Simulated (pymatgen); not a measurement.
# One pattern, four candidates

The powder pattern below belongs to one of these crystals of the rock salt type: NaBr (a = 5.97 Å), TiC (a = 4.33 Å), LiCl (a = 5.13 Å) or KCl (a = 6.29 Å). It was simulated for Co Kα radiation (1.7903 Å). Which one?

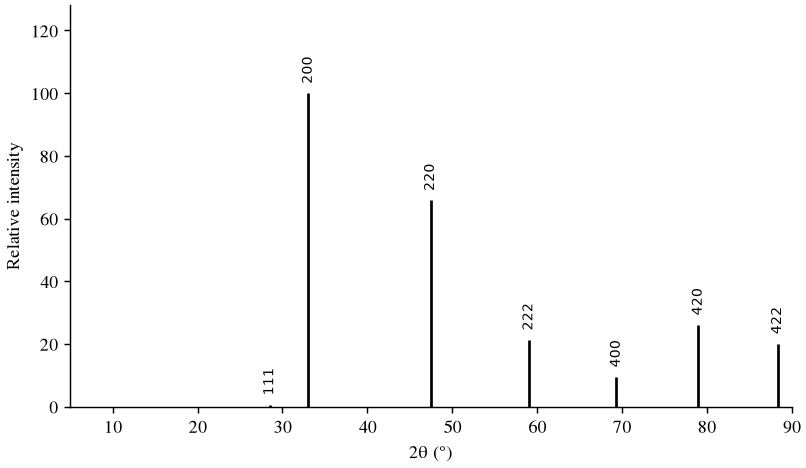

**Answer.** (220) stands at 2θ = 47.45°, so d = 1.7903 / (2 sin 23.725°) = 2.225 Å and a = d√8 = 6.29 Å. That is KCl.

Run time: 3.4 s on 1 thread of Arm Neoverse N1, shared host (pymatgen, X-ray powder pattern, KCl).
